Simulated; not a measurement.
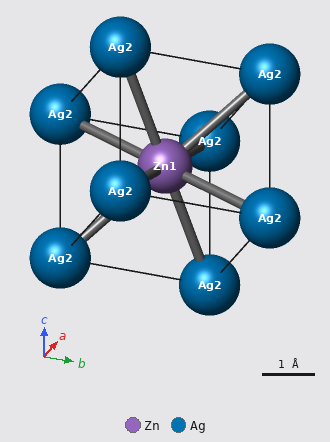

The structure (ball-and-stick view of the cell of the calculation, seen at an oblique angle; atoms are numbered from 1 in the order of the input). An atom can appear more than once, as a periodic image.

# ZnAg: phonon calculation

ZnAg (Pm-3m, 2 atoms in the cell), computed with DFT PBEsol, scalar-relativistic, plane waves, PAW, no spin polarisation.

The structure derives from an entry of the Crystallography Open Database. It belongs to a series of runs on one base structure; here: phonons at volume × 1.02. Figures and captions count atoms from 1; the log counts them from 0 in places.

### Input
```yaml
crystal:
  lattice:
    - [3.1382761563, 0.0, 0.0]
    - [0.0, 3.1382761563, 0.0]
    - [0.0, 0.0, 3.1382761563]
  atoms:
    - { symbol: Zn, position: [0.5, 0.5, 0.5] }
    - { symbol: Ag, position: [0.0, 0.0, 0.0] }
basis:
  ecutwfc: 420
kpoints:
  mp_grid: { grid: [14, 14, 14] }
hamiltonian:
  xc: pbesol
scf:
  occupations: { method: fermi_dirac, width: 0.15 }
output:
  eigenvalues: true
phonons:
  method: dfpt
  eigenvectors: true
```

Command:
```bash
dft run input.yaml --threads 1 --pin off --max-ram 3072MiB --backend cpu --events-out ev --progress --plain --runs-dir out
```

### The program's output
```
Engine: dft, aarch64-unknown-linux-gnu
Pseudopotentials: kind: paw
Pseudopotential: Zn, paw, valence charge 12, recommended cutoff 420 eV (normal), Zn.paw
Pseudopotential: Ag, paw, valence charge 19, recommended cutoff 420 eV (normal), Ag.paw
Functional definition: PBEsol
  exchange = pbesol_x
  correlation = pbesol_c
Crystal: 2 atoms, lattice volume = 30.908 Å³
Basis set: ecut = 420 eV, 619 PW (Γ), exchange–correlation on 48×48×48 points (8 copies of the dense FFT grid, shifted against one another)
Bands: 20, of which v1, the nominal top of the filled ones, is band 16 counted from 1 (15 counted from 0)
Symmetry: 48 space group operations
k-points: 288 of 2744 (irreducible under 8 space group operations, time reversal used)
Non-local potential: Zn, projectors of the file, l = 0: 2, l = 1: 2, l = 2: 3, l = 3: 1
Non-local potential: Ag, projectors of the file, l = 0: 3, l = 1: 2, l = 2: 2, l = 3: 1
PAW form: soft (Blöchl's): semilocal exchange-correlation on the pseudo side does not see the compensation charge
PAW frozen core: Zn, regenerated for the run's functional, and the local potential with it (the file was generated under x = pbe(κ = 0.804, μ = 0.2195149727645171), c = pbe(β = 0.06672455060314922))
PAW frozen core: Ag, regenerated for the run's functional, and the local potential with it (the file was generated under x = pbe(κ = 0.804, μ = 0.2195149727645171), c = pbe(β = 0.06672455060314922))
PAW one-centre angular grid: Zn, 590 points (default); XC on 64 Gauss nodes
PAW one-centre angular grid: Ag, 590 points (default); XC on 64 Gauss nodes
Initial density: superposition of atomic densities (neutral atoms: chi_scale 0, normalization atom), corrected by the library's trained network
Initial wavefunctions: pseudopotential atomic-orbital guess
Functional: x = pbesol(κ = 0.804, μ = 0.12345679012345678), c = pbesol(β = 0.046)
SCF iter   1: F=—  HF=-10803.302407 eV  |F-HF|=—  |Δ(HF+E_count)|=         —  Δρ=8.13e-3  dr2=1.73e-2  ethr=1.77e-3  ⟨swp⟩=5.0  Hψ=23798  notcnv=0
preconditioner: auto → none  [metal: Δε(μ)=0.094 eV  Ē_g=12.797 eV  σ=0.150 eV  W_gap=0.15  n_scr=6 (ndim 8)  ℏωp=32.0 eV  f_vac=0.000  D(μ)=0.47/eV (n_scr^D=0)  sad-step TF]
SCF iter   2: F=—  HF=-10803.298444 eV  |F-HF|=—  |Δ(HF+E_count)|=   3.96e-3  Δρ=1.79e-3  dr2=8.22e-4  ethr=5.57e-5  ⟨swp⟩=2.9  Hψ=12621  notcnv=0
SCF iter   3: F=—  HF=-10803.298301 eV  |F-HF|=—  |Δ(HF+E_count)|=   1.43e-4  Δρ=1.58e-3  dr2=4.45e-4  ethr=2.65e-6  ⟨swp⟩=2.0  Hψ=9073  notcnv=0
SCF iter   4: F=—  HF=-10803.298188 eV  |F-HF|=—  |Δ(HF+E_count)|=   1.13e-4  Δρ=3.77e-4  dr2=1.24e-5  ethr=1.43e-6  ⟨swp⟩=2.0  Hψ=8969  notcnv=0
SCF iter   5: F=—  HF=-10803.298188 eV  |F-HF|=—  |Δ(HF+E_count)|=   3.09e-7  Δρ=1.46e-4  dr2=1.69e-6  ethr=4.01e-8  ⟨swp⟩=2.0  Hψ=9011  notcnv=0
SCF iter   6: F=—  HF=-10803.298188 eV  |F-HF|=—  |Δ(HF+E_count)|=   4.70e-7  Δρ=2.75e-5  dr2=5.99e-8  ethr=5.44e-9  ⟨swp⟩=2.0  Hψ=9469  notcnv=0
SCF iter   7: F=—  HF=-10803.298188 eV  |F-HF|=—  |Δ(HF+E_count)|=   2.61e-8  Δρ=2.83e-6  dr2=5.38e-10  ethr=1.93e-10  ⟨swp⟩=2.0  Hψ=10104  notcnv=0
SCF iter   8: F=—  HF=-10803.298188 eV  |F-HF|=—  |Δ(HF+E_count)|=  1.13e-10  Δρ=2.26e-7  dr2=1.02e-11  ethr=1.00e-12  ⟨swp⟩=4.5  Hψ=28501  notcnv=0
SCF iter   9: F=-10803.298188 eV  HF=-10803.298188 eV  |F-HF|=0.00e0  |Δ(HF+E_count)|=  3.64e-12  Δρ=1.45e-8  dr2=3.85e-14  ethr=1.00e-12  ⟨swp⟩=4.8  Hψ=21575  notcnv=0
SCF 1 converged in 9 iterations: F = -10803.298188 eV  dr2 = 3.85e-14
  greatest PAW one-centre occupation: 1.001 electrons in one spin orbital (limit 2), on the Ag atom at site 1 (counted from 0), in its partial waves of l = 0
```

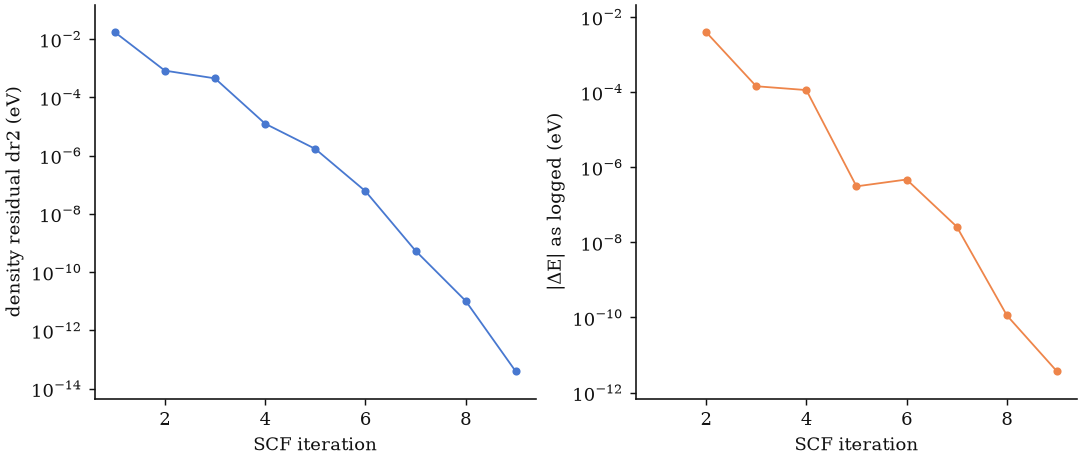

Convergence of the self-consistent field: density residual dr2 and size of the energy change against the SCF iteration. The residual falls at every step.

```
DFPT response loops at Γ: preconditioner auto → Kerker (q_TF=auto, 2.730 Å⁻¹) (partly filled bands, converged f_vac=0.000); β = 1.00, the filter's whole step (`scf.mixing.beta` (0.50) is not read by the response loops under this deck's `scf.mixing.preconditioner`; to damp them name `kerker` or `kerker_dos`, under which they read `scf.mixing.beta`, and type it under 1.00, their step now; both keys bind the ground state too); Broyden in place of MSR1
SCF converged after 9 iterations
Free energy (F): -10803.298188 eV
Harris-Foulkes:  -10803.298188 eV  (|F-HF|=0.00e0)
Internal energy: -10803.262723 eV  (E = F + TS)
E sigma→0 (E₀):  -10803.280456 eV
Entropy (-TS):   -0.035465 eV (-17.733 meV/atom)
Fermi energy:    15.215711 eV
--- Per-component energies (eV) ---
  E_band       = -187.738538
  E_kinetic    = 658.359239
  E_local      = -3726.814447  (includes V_loc(G=0)·N_el)
  E_nonlocal   = 694.834371
  E_hartree    = 1638.556689
  E_xc         = -320.226254
  E_vxc        = -288.019224  (∫ρ·V_xc dr)
  E_paw        = -5622.938221  (= ΣΔE_a)
  E_vpaw       = -803.211768  (= ΣTr[D̂ρ^β])
  E_aug_tail   = -0.000102  (compensation charges beyond the density's cutoff)
  E_ewald      = -4126.154092
  E_core_change = 1.120094  (= ΣΔE_core)
  E_smearing   = -0.035465  (= −TS)
  E_closure    = -0.000000  (closes the sum)
  Σ components = -10803.298188   (vs F -10803.298188, Δ=0.00e0)
--- Band table (eV; the first three rows and the last of 288) ---
  k-point 0: bands = ["-77.4019", "-40.8784", "-40.8784", "-40.8784", "5.5676", "7.2498", "7.2498", "7.8794", "7.8794", "7.8794", "9.7105", "9.7105", "10.8796", "10.8796", "10.8796", "20.5251", "20.5251", "20.5251", "25.6892", "26.3393"]
  k-point 1: bands = ["-77.4018", "-40.8800", "-40.8783", "-40.8783", "5.6532", "7.2668", "7.2738", "7.8779", "7.8779", "7.8864", "9.6978", "9.7302", "10.8325", "10.8325", "10.8727", "19.8222", "20.6710", "20.6710", "25.8952", "26.3303"]
  k-point 2: bands = ["-77.4016", "-40.8845", "-40.8779", "-40.8779", "5.9061", "7.3156", "7.3417", "7.8741", "7.8741", "7.9061", "9.6611", "9.7864", "10.7042", "10.7042", "10.8530", "18.3676", "21.0954", "21.0954", "26.0133", "26.3039"]
  k-point 287: bands = ["-77.3971", "-40.9050", "-40.9050", "-40.9050", "7.5998", "7.5998", "7.5998", "8.2029", "8.2029", "8.9077", "8.9077", "8.9077", "11.2798", "11.2798", "16.9153", "19.2936", "19.2936", "19.2936", "19.9768", "19.9768"]
--- Phonons (Γ-DFPT): 2 representative perturbations + reference, on 288 of 2744 k-points (Σ response iterations 7) ---
  k mesh reduced under 8 symmetry operations, with k and −k counted as one. Each operation leaves every solved perturbation unchanged. A smaller set is not used because it would not reduce the number of displacements times k-points to solve
  ASR residual: 1.385e-4 → 0.000e0 eV/Å²; symmetrization residual: 1.837e-6 eV/Å²
  ASR residual per site (eV/Å²): 4.52e-5 1.38e-4
  Γ frequencies (cm⁻¹): 0.00 0.00 0.00 153.80 153.80 153.80
  non-analytic LO–TO correction: not included (Born effective charges unavailable; polar crystals: no LO–TO splitting at Γ)
```

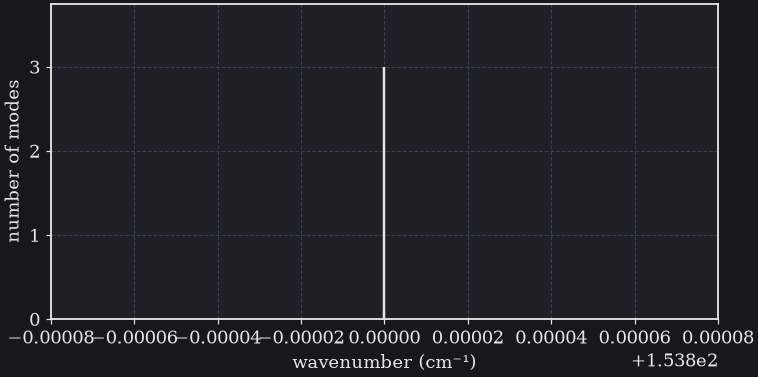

Optical phonons at the zone centre (no LO–TO term); neighbouring modes closer than 3 cm⁻¹ are counted in one stick. 3 modes from 154 to 154 cm⁻¹, none imaginary.

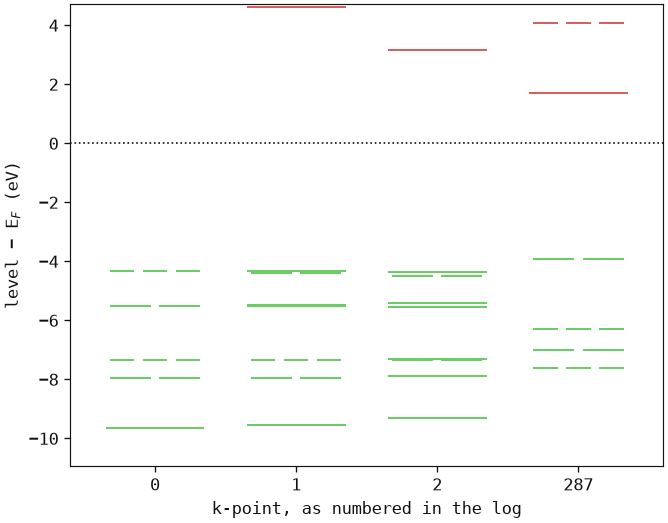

Kohn–Sham levels near the Fermi level (dotted) at the few k-points that the log prints; levels within 0.02 eV of each other stand side by side. The system is metallic on the full mesh.

### Results in brief

```csv
quantity,value
outcome,converged
space group (tolerance 0.01 Å),Pm-3m (221)
electrons treated,31
free energy,−10803.2982 eV
Fermi energy,15.216 eV
gap on the k-point mesh,none (metallic)
hardware,"1 thread of Arm Neoverse V2, 24 GiB of memory available, shared host"
wall time,48 s
peak memory,0.78 GiB
```

### Notes

Results for this metal are sensitive to the k-point mesh.
